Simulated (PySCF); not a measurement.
**COF2 (carbonyl fluoride) at M06-2X/def2-SVP**

Wanted: the charge distribution of COF2 (carbonyl fluoride). 

The results are computed with PySCF 2.14.0.

4 further runs of the same task are left out: 4 set aside as unsound or not needed.

**Experimental background.**

NIST CCCBDB quotes, for the gas: dipole moment 0.95 D.

The results are compared with them further down.

## 1. The structure to begin with

The species is COF2 (4 atoms), meant as a singlet with charge 0. As SMILES, `O=C(F)F`. The coordinates come from a PBE0-D4/def2-TZVP relaxation.

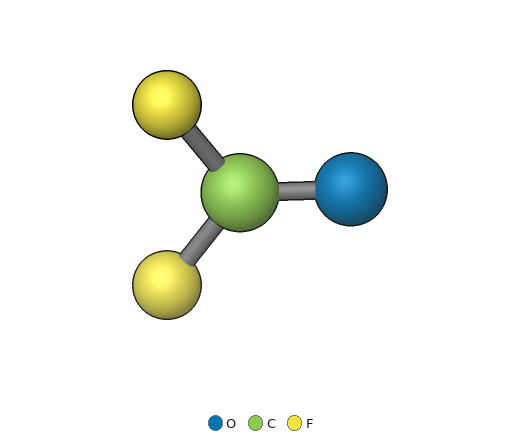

Viewed from a chosen angle; oxygen blue, carbon green, fluorine yellow.

## 2. The charge distribution at M06-2X/def2-SVP

File geometry.xyz:

```xyz
4
CF2O
O     -1.242660    -0.157400     0.153910
C     -0.091830    -0.011630     0.011370
F      0.845490    -0.826670     0.424670
F      0.488990     0.995700    -0.589960
```

File job.py:

```python
import numpy
from pyscf import gto, scf, dft, lo

mol = gto.Mole()
mol.atom = 'geometry.xyz'
mol.basis = 'def2-svp'
mol.verbose = 3
mol.spin = 0
mol.max_memory = 1860
mol.build()

myscf = dft.RKS(mol)
myscf.xc = 'm06-2x'
myscf.conv_tol = 1e-10
myscf.grids.level = 7
myscf.kernel()
if not myscf.converged:
    myscf = myscf.newton().run(myscf.mo_coeff, myscf.mo_occ)

e_tot = myscf.e_tot
print(f'total energy: {e_tot:.8f} hartree')
dip = myscf.dip_moment()
pop, q = myscf.mulliken_pop()
quad = myscf.quad_moment()
occ = myscf.mo_coeff[:, myscf.mo_occ > 0]
iaos = lo.vec_lowdin(lo.iao.iao(mol, occ), myscf.get_ovlp())
c = iaos.T @ myscf.get_ovlp() @ occ
pop_iao, q_iao = scf.hf.mulliken_pop(lo.iao.reference_mol(mol), (c * myscf.mo_occ[myscf.mo_occ > 0]) @ c.T, numpy.eye(c.shape[0]), verbose=0)
print('IAO charges', numpy.round(q_iao, 4))
```

Started as:

```console
$ OMP_NUM_THREADS=1 python job.py
```

Log:

```text
converged SCF energy = -312.671405401273
total energy: -312.67140540 hartree
Dipole moment(X, Y, Z, Debye):  1.01227,  0.12824, -0.12539
 ** Mulliken pop  **
pop of  0 O 1s            1.99012
pop of  0 O 2s            1.09595
pop of  0 O 3s            0.65447
pop of  0 O 2px           0.92847
pop of  0 O 2py           1.01896
pop of  0 O 2pz           0.88604
pop of  0 O 3px           0.38157
pop of  0 O 3py           0.62142
pop of  0 O 3pz           0.57341
pop of  0 O 3dxy          0.00611
pop of  0 O 3dyz          0.00019
pop of  0 O 3dz^2         0.00265
pop of  0 O 3dxz          0.00734
pop of  0 O 3dx2-y2       0.00760
pop of  1 C 1s            1.98767
pop of  1 C 2s            0.89152
pop of  1 C 3s            0.04450
pop of  1 C 2px           0.72855
pop of  1 C 2py           0.59759
pop of  1 C 2pz           0.57661
pop of  1 C 3px           0.11311
pop of  1 C 3py           0.15442
pop of  1 C 3pz           0.21126
pop of  1 C 3dxy          0.07395
pop of  1 C 3dyz          0.02055
pop of  1 C 3dz^2         0.01858
pop of  1 C 3dxz          0.04823
pop of  1 C 3dx2-y2       0.04466
pop of  2 F 1s            1.99081
pop of  2 F 2s            1.13406
pop of  2 F 3s            0.76977
pop of  2 F 2px           1.08667
pop of  2 F 2py           1.10475
pop of  2 F 2pz           1.15414
pop of  2 F 3px           0.59761
pop of  2 F 3py           0.62531
pop of  2 F 3pz           0.68472
pop of  2 F 3dxy          0.00348
pop of  2 F 3dyz          0.00129
pop of  2 F 3dz^2         0.00124
pop of  2 F 3dxz          0.00178
pop of  2 F 3dx2-y2       0.00162
pop of  3 F 1s            1.99081
pop of  3 F 2s            1.13406
pop of  3 F 3s            0.76976
pop of  3 F 2px           1.17228
pop of  3 F 2py           1.04932
pop of  3 F 2pz           1.12396
pop of  3 F 3px           0.65747
pop of  3 F 3py           0.58654
pop of  3 F 3pz           0.66361
pop of  3 F 3dxy          0.00247
pop of  3 F 3dyz          0.00263
pop of  3 F 3dz^2         0.00132
pop of  3 F 3dxz          0.00116
pop of  3 F 3dx2-y2       0.00183
 ** Mulliken atomic charges  **
charge of    0O =     -0.17430
charge of    1C =      0.48876
charge of    2F =     -0.15723
charge of    3F =     -0.15723
Traceless quadrupole moment (Debye*A):

IAO charges [-0.3828  0.8678 -0.2425 -0.2425]
```

It took 22 s on 1 thread of Arm Neoverse V1, shared host; peak memory 0.32 GiB.

Atomic charges (e):

```tsv
atom	Mulliken	IAO
O1	-0.174	-0.383
C2	+0.489	+0.868
F3	-0.157	-0.242
F4	-0.157	-0.242
```

## 3. Results

Level: M06-2X/def2-SVP.

```
     quantity          value
 total energy  -312.67141 Eh
dipole moment         1.03 D
  HOMO energy      -12.08 eV
  LUMO energy        0.97 eV
HOMO–LUMO gap       13.05 eV
```

The measured dipole moment is 0.95 D (NIST CCCBDB); the computed value is 0.08 D (8 %) too high.
